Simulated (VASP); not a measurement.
# Zr2Ni: the relaxed cell at several levels, part 2 of 3

Aim: relax Zr2Ni at several levels and hold each cell against experiment. The start is a cell from a database of measured crystal structures.

VASP 6.6.1, plane waves and PAW; the level of theory is named at each step.

So far. Step 2 (Relaxation with PBEsol): It ends with a largest force of 0.008 eV/Å and a pressure of 0.07 GPa. The volume lies -4.2 % from that of the database's start, which holds the thermal and zero-point expansion of its experiment. The conventional cell has a = 6.429 and c = 5.138 Å.

## Step 3: Relaxation with LDA

This step: LDA, spin-polarised from a ferromagnetic start; plane waves and PAW (Zr_sv, Ni) (VASP 6.6.1).

LDA, the lowest rung, knows the local density alone.

Input file INCAR:

```
SYSTEM = Zr2Ni
PREC = Accurate
ENCUT = 520
EDIFF = 1E-06
NELM = 100
ISMEAR = -1
SIGMA = 0.05
LREAL = .FALSE.
ALGO = Normal
GGA = CA
NBANDS = 47
ISPIN = 2
MAGMOM = 0 0 0 0 1 1
LASPH = .TRUE.
LMAXMIX = 4
LORBIT = 11
LWAVE = .FALSE.
LCHARG = .FALSE.
KPAR = 2
IBRION = 2
NSW = 60
ISIF = 3
EDIFFG = -0.01
```

Input file POSCAR:

```
Zr2Ni
1.0
   -3.2437500000      3.2437500000      2.6328000000
    3.2437500000     -3.2437500000      2.6328000000
    3.2437500000      3.2437500000     -2.6328000000
Zr Ni
4 2
Direct
    0.6641000000      0.1641000000      0.8282000000
    0.1641000000      0.3359000000      0.5000000000
    0.3359000000      0.8359000000      0.1718000000
    0.8359000000      0.6641000000      0.5000000000
    0.2500000000      0.2500000000      0.0000000000
    0.7500000000      0.7500000000      0.0000000000
```

Input file KPOINTS:

```
Automatic mesh
0
Gamma
7 7 7
0 0 0
```

PAW data sets: Zr_sv and Ni (PBE family, release 64).

The run is started by

```console
mpirun -np 2 vasp_std
```

Log:

```text
[banner, memory and clock lines left out]
running    2 mpi-ranks, on    1 nodes
 distrk:  each k-point on    1 cores,    2 groups
 distr:  one band on    1 cores,    1 groups

 POSCAR found type information on POSCAR ZrNi
 POSCAR found :  2 types and       6 ions
 [... a notice as in an earlier step ...]

 LDA part: xc-table for (Slater(with rela. corr.)+CA(PZ))
 , standard interpolation
 POSCAR, INCAR and KPOINTS ok, starting setup
 FFT: planning ... GRIDC
 FFT: planning ... GRID_SOFT
 FFT: planning ... GRID
 WAVECAR not read
 entering main loop
       N       E                     dE             d eps       ncg     rms          rms(c)
DAV:   1     0.827027804330E+03    0.82703E+03   -0.31962E+04  7520   0.161E+03
DAV:   2     0.332542639460E+02   -0.79377E+03   -0.76541E+03  8036   0.468E+02
DAV:   3    -0.481304228379E+02   -0.81385E+02   -0.76348E+02 10424   0.145E+02
DAV:   4    -0.571567374654E+02   -0.90263E+01   -0.88733E+01 11684   0.393E+01
DAV:   5    -0.576303308593E+02   -0.47359E+00   -0.47319E+00 11788   0.839E+00    0.353E+01
DAV:   6    -0.738502622733E+02   -0.16220E+02   -0.13547E+02  8421   0.133E+02    0.425E+01
DAV:   7    -0.534023215482E+02    0.20448E+02   -0.45139E+01 10621   0.496E+01    0.112E+01
DAV:   8    -0.536980530867E+02   -0.29573E+00   -0.10808E+01 10893   0.304E+01    0.149E+01
DAV:   9    -0.526393972457E+02    0.10587E+01   -0.71642E+00 10906   0.256E+01    0.465E+00
DAV:  10    -0.525946000710E+02    0.44797E-01   -0.46572E-01 10596   0.401E+00    0.304E+00
DAV:  11    -0.525476942906E+02    0.46906E-01   -0.55617E-02 11545   0.208E+00    0.157E+00
DAV:  12    -0.525356206582E+02    0.12074E-01   -0.21195E-02 11125   0.123E+00    0.617E-01
DAV:  13    -0.525337567576E+02    0.18639E-02   -0.45173E-03 11719   0.549E-01    0.218E-01
DAV:  14    -0.525335506475E+02    0.20611E-03   -0.62467E-04 11566   0.192E-01    0.632E-02
DAV:  15    -0.525335245781E+02    0.26069E-04   -0.98904E-05 10833   0.701E-02    0.173E-02
DAV:  16    -0.525335253695E+02   -0.79137E-06   -0.13243E-05  8909   0.175E-02    0.995E-03
DAV:  17    -0.525335255979E+02   -0.22843E-06   -0.39860E-06  6618   0.216E-02
   1 F= -.52533526E+02 E0= -.52504570E+02  d E =-.525335E+02  mag=     0.0001
 curvature:   0.00 expect dE= 0.000E+00 dE for cont linesearch  0.000E+00
 trial: gam= 0.00000 g(F)=  0.513E-03 g(S)=  0.848E+00 ort = 0.000E+00 (trialstep = 0.100E+01)
 search vector abs. value=  0.848E+00
 bond charge predicted
       N       E                     dE             d eps       ncg     rms          rms(c)
DAV:   1    -0.756211223211E+02   -0.23088E+02   -0.38589E+02  9008   0.153E+02    0.702E+01
DAV:   2    -0.144189918800E+03   -0.68569E+02   -0.59059E+02  8178   0.309E+02    0.127E+02
DAV:   3    -0.749752324904E+02    0.69215E+02   -0.17729E+02  9152   0.973E+01    0.296E+01
DAV:   4    -0.525257058867E+02    0.22450E+02   -0.46979E+01 10723   0.504E+01    0.148E+01
DAV:   5    -0.521835115203E+02    0.34219E+00   -0.11683E+01 12447   0.216E+01    0.966E+00
DAV:   6    -0.529491760683E+02   -0.76566E+00   -0.44822E+00 10876   0.219E+01    0.101E+01
DAV:   7    -0.523810341004E+02    0.56814E+00   -0.14405E+00 10875   0.151E+01    0.344E+00
DAV:   8    -0.525061722718E+02   -0.12514E+00   -0.76289E-01 12564   0.478E+00    0.275E+00
DAV:   9    -0.524495151578E+02    0.56657E-01   -0.25595E-01 11311   0.495E+00    0.345E-01
DAV:  10    -0.524513711573E+02   -0.18560E-02   -0.11848E-02  9390   0.505E-01    0.352E-01
DAV:  11    -0.524512711552E+02    0.10000E-03   -0.59531E-04 10145   0.139E-01    0.305E-01
DAV:  12    -0.524504599523E+02    0.81120E-03   -0.11935E-03 11149   0.401E-01    0.740E-02
DAV:  13    -0.524504557248E+02    0.42275E-05   -0.16110E-04 10370   0.643E-02    0.389E-02
DAV:  14    -0.524504581058E+02   -0.23810E-05   -0.93288E-06  8734   0.137E-02    0.240E-02
DAV:  15    -0.524504555136E+02    0.25922E-05   -0.63756E-06  8079   0.307E-02    0.403E-03
DAV:  16    -0.524504555793E+02   -0.65720E-07   -0.62204E-07  4845   0.655E-03
   2 F= -.52450456E+02 E0= -.52425392E+02  d E =0.830700E-01  mag=     0.0000
[... from here on, the cycles between the ionic steps are left out ...]
   3 F= -.52737561E+02 E0= -.52710311E+02  d E =-.204036E+00  mag=    -0.0000
   4 F= -.52737654E+02 E0= -.52710432E+02  d E =-.204128E+00  mag=    -0.0000
   5 F= -.52737577E+02 E0= -.52710385E+02  d E =-.204051E+00  mag=    -0.0000
   6 F= -.52741446E+02 E0= -.52713929E+02  d E =-.386909E-02  mag=    -0.0000
   7 F= -.52745173E+02 E0= -.52717547E+02  d E =-.759617E-02  mag=     0.0000
   8 F= -.52745215E+02 E0= -.52717627E+02  d E =-.763827E-02  mag=    -0.0000
   9 F= -.52745160E+02 E0= -.52717425E+02  d E =0.549972E-04  mag=    -0.0000
  10 F= -.52745364E+02 E0= -.52717706E+02  d E =-.149016E-03  mag=     0.0000
 curvature:  -0.27 expect dE=-0.236E-04 dE for cont linesearch -0.119E-04
 ZBRENT: interpolating
 opt :   0.4684  next Energy=   -52.745374 (dE=-0.159E-03)
 bond charge predicted
       N       E                     dE             d eps       ncg     rms          rms(c)
DAV:   1    -0.527455431525E+02   -0.17981E-03   -0.37665E-03  8763   0.501E-01    0.160E-01
DAV:   2    -0.527465135147E+02   -0.97036E-03   -0.49040E-03  9768   0.791E-01    0.350E-01
DAV:   3    -0.527453672980E+02    0.11462E-02   -0.29848E-03 10286   0.631E-01    0.452E-02
DAV:   4    -0.527453567062E+02    0.10592E-04   -0.22020E-04  9643   0.741E-02    0.347E-02
DAV:   5    -0.527453555538E+02    0.11524E-05   -0.17981E-05 10086   0.313E-02    0.108E-02
DAV:   6    -0.527453563018E+02   -0.74803E-06   -0.37735E-06  7874   0.926E-03
  11 F= -.52745356E+02 E0= -.52717716E+02  d E =-.141296E-03  mag=    -0.0000
 curvature:  -0.23 expect dE=-0.582E-05 dE for cont linesearch -0.290E-08
 trial: gam= 0.05625 g(F)=  0.167E-04 g(S)=  0.813E-05 ort = 0.222E-05 (trialstep = 0.115E+01)
 search vector abs. value=  0.264E-04
 reached required accuracy - stopping structural energy minimisation
```

Elapsed: 17 min, on 2 MPI ranks of Intel Xeon 6975P-C (Granite Rapids), shared host; peak memory 0.79 GiB.

OUTCAR, selected parts (step 3):

```text
 Found     40 irreducible k-points:

   NELECT =      68.0000    total number of electrons

 E-fermi :   9.8673

 spin component 1
 k-point     1 :       0.0000    0.0000    0.0000
  band No.  band energies     occupation
    ...
     30       8.8426      1.00000
     31       8.9682      1.00000
     32       9.6940      0.96972
     33       9.6940      0.96972
     34       9.8587      0.54290
     35       9.9906      0.07830
     36      10.3005      0.00017
     37      10.3005      0.00017
     38      10.5980      0.00000
     39      11.7440      0.00000
    ...

 k-point     2 :       0.1429    0.0000   -0.0000
  band No.  band energies     occupation
    ...
     30       8.9174      1.00000
     31       8.9953      1.00000
     32       9.1776      1.00000
     33       9.4288      0.99984
     34       9.4433      0.99979
     35      10.1722      0.00225
     36      10.4666      0.00001
     37      10.5114      0.00000
     38      11.0965      0.00000
     39      11.5544      0.00000
    ...

 k-point     3 :       0.2857    0.0000   -0.0000
  band No.  band energies     occupation
    ...
     30       8.5293      1.00000
     31       9.0572      1.00000
     32       9.1106      1.00000
     33       9.2460      1.00000
     34       9.7332      0.93604
     35      10.3982      0.00002
     36      10.4027      0.00002
     37      10.6668      0.00000
     38      10.9910      0.00000
     39      11.3604      0.00000
    ...

 k-point     4 :       0.4286    0.0000   -0.0000
  band No.  band energies     occupation
    ...
     29       8.0662      1.00000
     30       8.3171      1.00000
     31       9.1377      1.00000
     32       9.2230      1.00000
     33       9.4316      0.99984
     34       9.9339      0.20883
     35      10.3091      0.00015
     36      10.5739      0.00000
     37      10.6819      0.00000
     38      10.7437      0.00000
    ...

  Total       -0.0210389     -0.0210389      0.0112288      0.0000000     -0.0000000      0.0000000
  in kB       -0.3266661     -0.3266661      0.1743473      0.0000000     -0.0000000      0.0000000
  external PRESSURE =      -0.1596616 kB  Pullay stress =       0.0000000 kB

  energy-cutoff  :      520.00
  volume of cell :      103.19
      direct lattice vectors                 reciprocal lattice vectors
    -3.189206885  3.189206885  2.536321564     0.000000000  0.156778791  0.197135887
     3.189206885 -3.189206885  2.536321564     0.156778791  0.000000000  0.197135887
     3.189206885  3.189206885 -2.536321564     0.156778791  0.156778791  0.000000000

 POSITION                                       TOTAL-FORCE (eV/Angst)
 -----------------------------------------------------------------------------------
      1.03769      4.22690     -0.00000        -0.006585     -0.006585      0.000000
      2.15152      1.03769      0.00000         0.006585     -0.006585      0.000000
      2.15152     -1.03769      2.53632         0.006585      0.006585     -0.000000
      1.03769      2.15152      2.53632        -0.006585      0.006585      0.000000
      0.00000      0.00000      1.26816        -0.000000     -0.000000      0.000000
      0.00000      0.00000      3.80448        -0.000000     -0.000000      0.000000
 -----------------------------------------------------------------------------------
    total drift:                                0.000000      0.000000      0.000000

  FREE ENERGIE OF THE ION-ELECTRON SYSTEM (eV)
  ---------------------------------------------------
  free  energy   TOTEN  =       -52.7453563018 eV

  energy  without entropy=      -52.6900761958  energy(sigma->0) =      -52.71771625

 total charge
# of ion       s       p       d       tot
------------------------------------------
    1        2.240   5.961   1.748   9.950
    2        2.240   5.961   1.748   9.950
    3        2.240   5.961   1.748   9.950
    4        2.240   5.961   1.748   9.950
    5        0.618   0.500   8.372   9.490
    6        0.618   0.500   8.372   9.490
--------------------------------------------------
tot         10.196  24.845  23.736  58.777

 magnetization (x)
# of ion       s       p       d       tot
------------------------------------------
    1       -0.000   0.000  -0.000  -0.000
    2       -0.000   0.000  -0.000  -0.000
    3       -0.000   0.000  -0.000  -0.000
    4       -0.000   0.000  -0.000  -0.000
    5       -0.000  -0.000  -0.000  -0.000
    6       -0.000  -0.000  -0.000  -0.000
--------------------------------------------------
tot         -0.000  -0.000  -0.000  -0.000

[... 9 parts as in an earlier step ...]

[... 6 further parts left out ...]
```

The PAW data sets were made with PBE, though LDA sets exist; this is a small mismatch.

Relaxation path:

```csv
step,energy less that of the first step (eV),largest force (eV/Å),pressure (GPa),volume (Å³)
1,0.0000,0.0516,-8.57,110.81
2,0.0831,0.3183,12.58,95.71
3,-0.2040,0.0877,-0.17,103.61
4,-0.2041,0.0911,-0.05,103.47
5,-0.2041,0.0945,0.15,103.33
6,-0.2079,0.0697,0.21,103.25
7,-0.2116,0.0234,0.21,103.08
8,-0.2117,0.0153,0.19,103.05
9,-0.2116,0.0023,-0.29,103.44
10,-0.2118,0.0073,-0.08,103.23
11,-0.2118,0.0093,-0.02,103.19
```

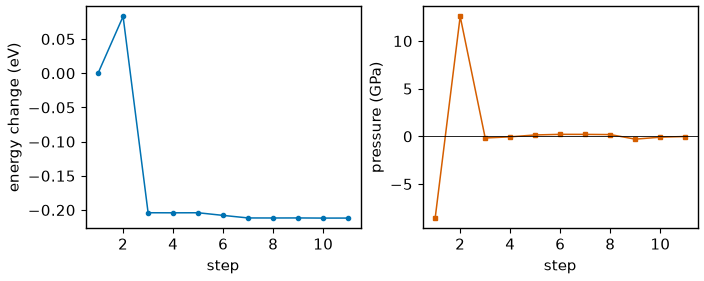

Energy and pressure along the relaxation.

```csv
"conventional cell, symmetrised",before,after,change
a (Å),6.487,6.378,-1.7 %
b (Å),6.487,6.378,-1.7 %
c (Å),5.266,5.073,-3.7 %
volume (Å³/atom),18.47,17.20,-6.9 %
```

The atoms that moved most (Å, as changes of fractional coordinates times the final cell):

```csv
atom,dx,dy,dz,length
Zr2,0.009,-0.009,0.000,0.013
Zr4,-0.009,0.009,0.000,0.013
Zr1,-0.009,-0.009,0.000,0.013
Zr3,0.009,0.009,0.000,0.013
```

Final coordinates:

```xyz
6
Lattice="-3.1892 3.1892 2.5363 3.1892 -3.1892 2.5363 3.1892 3.1892 -2.5363" Properties=species:S:1:pos:R:3 pbc="T T T"
Zr    1.0377    4.2269    0.0000
Zr    2.1515    1.0377    0.0000
Zr    2.1515   -1.0377    2.5363
Zr    1.0377    2.1515    2.5363
Ni    0.0000    0.0000    1.2682
Ni    0.0000    0.0000    3.8045
```

Numbers from this step:

```yaml
free_energy_toten: -52.7454 eV
energy_at_zero_smearing: -52.7177 eV
fermi_energy: 9.867 eV
pressure: -0.01597 GPa
scf_cycles_over_all_ionic_steps: 103
```

It ends at 17.20 Å³/atom, -6.9 % from the start, with -0.02 GPa left. The conventional cell has a = 6.378 and c = 5.073 Å.

## Step 4: Relaxation with PBE

This step: PBE, spin-polarised from a ferromagnetic start; plane waves and PAW (Zr_sv, Ni) (VASP 6.6.1).

PBE, the usual starting point, adds the gradient of the density.

Edit INCAR of step 3 so:

```diff
@@ -9,3 +9,3 @@
 ALGO = Normal
-GGA = CA
+GGA = PE
 NBANDS = 47
```

POSCAR is that of step 3.

KPOINTS is that of step 3.

The run is started by

```console
mpirun -np 2 vasp_std
```

Log:

```text
[banner, memory and clock lines left out]
running    2 mpi-ranks, on    1 nodes
[...]
LDA part: xc-table for (Slater+PW92), standard interpolation
 POSCAR, INCAR and KPOINTS ok, starting setup
[...]
entering main loop
       N       E                     dE             d eps       ncg     rms          rms(c)
DAV:   1     0.834659763670E+03    0.83466E+03   -0.32040E+04  7520   0.161E+03
DAV:   2     0.391626715389E+02   -0.79550E+03   -0.76729E+03  8060   0.469E+02
DAV:   3    -0.417367920679E+02   -0.80899E+02   -0.75896E+02 10470   0.145E+02
DAV:   4    -0.506727768853E+02   -0.89360E+01   -0.87840E+01 11653   0.392E+01
[...]
DAV:  15    -0.470531696600E+02    0.15568E-04   -0.96684E-05 10602   0.492E-02    0.252E-02
DAV:  16    -0.470531671848E+02    0.24752E-05   -0.11719E-05  9310   0.248E-02    0.895E-03
DAV:  17    -0.470531672817E+02   -0.96997E-07   -0.36233E-06  6883   0.188E-02
   1 F= -.47053167E+02 E0= -.47024616E+02  d E =-.470532E+02  mag=     0.0001
[... from here on, the cycles between the ionic steps are left out ...]
   2 F= -.47053898E+02 E0= -.47025110E+02  d E =-.730942E-03  mag=     0.0000
   3 F= -.47054530E+02 E0= -.47025407E+02  d E =-.136293E-02  mag=    -0.0000
   4 F= -.47054558E+02 E0= -.47025367E+02  d E =-.139064E-02  mag=    -0.0000
   5 F= -.47054233E+02 E0= -.47024836E+02  d E =0.325377E-03  mag=     0.0000
   6 F= -.47054697E+02 E0= -.47025429E+02  d E =-.138580E-03  mag=    -0.0000
[...]
reached required accuracy - stopping structural energy minimisation
```

It took 13 min on 2 MPI ranks; peak memory 0.97 GiB.

OUTCAR, selected parts (step 4):

```text
  Total        0.0097708      0.0097708     -0.0228091      0.0000000     -0.0000000      0.0000000
  in kB        0.1413407      0.1413407     -0.3299491      0.0000000     -0.0000000      0.0000000
  external PRESSURE =      -0.0157559 kB  Pullay stress =       0.0000000 kB

 POSITION                                       TOTAL-FORCE (eV/Angst)
 -----------------------------------------------------------------------------------
      1.06085      4.31252     -0.00000         0.006019      0.006019     -0.000000
      2.19082      1.06085     -0.00000        -0.006019      0.006019      0.000000
      2.19082     -1.06085      2.61878        -0.006019     -0.006019      0.000000
      1.06085      2.19082      2.61878         0.006019     -0.006019     -0.000000
      0.00000      0.00000      1.30939         0.000000     -0.000000      0.000000
      0.00000      0.00000      3.92817         0.000000     -0.000000      0.000000
 -----------------------------------------------------------------------------------
    total drift:                                0.000000      0.000000     -0.000000

  FREE ENERGIE OF THE ION-ELECTRON SYSTEM (eV)
  ---------------------------------------------------
  free  energy   TOTEN  =       -47.0546965056 eV

  energy  without entropy=      -46.9961611163  energy(sigma->0) =      -47.02542881

 magnetization (x)
# of ion       s       p       d       tot
------------------------------------------
    1       -0.000   0.000   0.000   0.000
    2       -0.000   0.000   0.000   0.000
    3       -0.000   0.000   0.000   0.000
    4       -0.000   0.000   0.000   0.000
    5       -0.000  -0.000  -0.000  -0.000
    6       -0.000  -0.000  -0.000  -0.000
--------------------------------------------------
tot         -0.000   0.000   0.000  -0.000

[... 2 parts as in an earlier step ...]

[... 2 further parts left out ...]
[key lines of the parts left out:]
E-fermi :   9.2941
```

Step by step:

```csv
step,energy less that of the first step (eV),largest force (eV/Å),pressure (GPa),volume (Å³)
1,0.0000,0.0529,-0.04,110.81
2,-0.0007,0.0352,0.13,110.74
3,-0.0014,0.0054,0.18,110.62
4,-0.0014,0.0023,0.22,110.58
5,-0.0011,0.0203,-0.36,111.08
6,-0.0015,0.0085,0.00,110.76
```

```csv
"conventional cell, symmetrised",before,after,change
a (Å),6.487,6.503,+0.2 %
b (Å),6.487,6.503,+0.2 %
c (Å),5.266,5.238,-0.5 %
volume (Å³/atom),18.47,18.46,-0.0 %
```

The relaxed structure:

```cif
data_structure
_symmetry_space_group_name_H-M 'P 1'
_symmetry_Int_Tables_number 1
_cell_length_a 5.2919
_cell_length_b 5.2919
_cell_length_c 5.2919
_cell_angle_alpha 104.175
_cell_angle_beta 104.175
_cell_angle_gamma 120.679
_cell_volume 110.76
loop_
_atom_site_label
_atom_site_type_symbol
_atom_site_fract_x
_atom_site_fract_y
_atom_site_fract_z
_atom_site_occupancy
Zr1 Zr 0.66312 0.16312 0.82625 1
Zr2 Zr 0.16312 0.33688 0.50000 1
Zr3 Zr 0.33688 0.83688 0.17375 1
Zr4 Zr 0.83688 0.66312 0.50000 1
Ni5 Ni 0.25000 0.25000 0.00000 1
Ni6 Ni 0.75000 0.75000 0.00000 1
```

It ends at 18.46 Å³/atom, under 0.05 % from the start, with 0.00 GPa left. The conventional cell has a = 6.503 and c = 5.238 Å.

(Continued in part 3 of 3.)

[Lines on the potential files, build, host, timing and source positions are cut from VASP's logs without a mark.]

[Logs are printed without paths, hosts, clocks, repeated set-up lines and the standing remarks that a program may print on its own settings, such as how far it seeks lower states.]

[Hosts, paths, dates, database ids (printed as entryN), source tags and the programs' standing remarks are cut or masked in the printed files.]

[A measured line is paired with the nearest computed mode of its activity, which favours agreement.]

[In band tables of VASP the shares of atoms and orbitals are scaled to a sum of 1 inside the atoms' spheres.]
